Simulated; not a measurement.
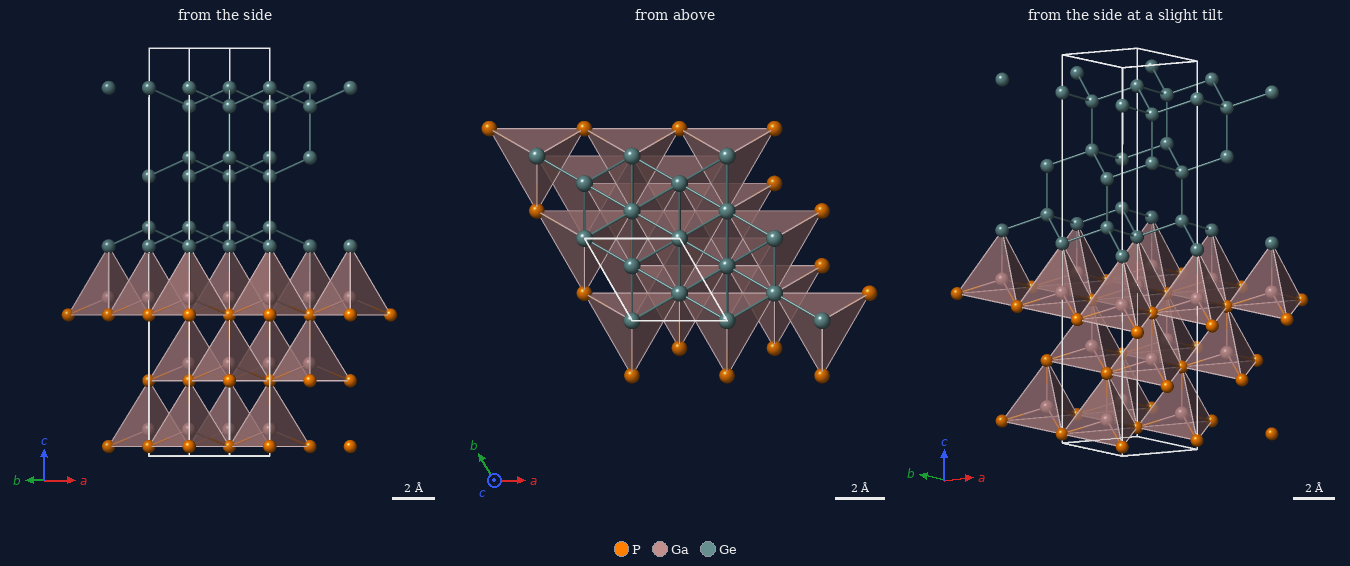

A polyhedral picture of a periodic stack of two materials, seen from the side, from above and from the side at a slight tilt; the box is the simulation cell in a reduced setting, and 2×2 cells are drawn in the plane (a layer on the cell's face shows at both ends).

**Name the layers and the planes on which they meet.**

GaP (1 1 1) (F-43m, 6 atoms) and Ge (1 1 1) (Fd-3m, 6 atoms).

**Give the in-plane cell and the period of the stack.**

The in-plane vectors are 3.89 and 3.89 Å long, those of GaP, to which Ge is strained; the stack repeats after 19.7 Å.

The atoms and the stacking vector were relaxed with DFT PBE, scalar-relativistic, plane waves, PAW, the in-plane cell held. The two parents, named as they started, are listed structures, not always the stable forms, and thin layers can change their stacking on relaxation.

The PBE cell relaxation behind this (12 atoms in its input) took 8.6 min of wall time on one thread of Arm Neoverse V2, with a peak memory of 1 GiB. The host was shared with other jobs. The program was a development build.
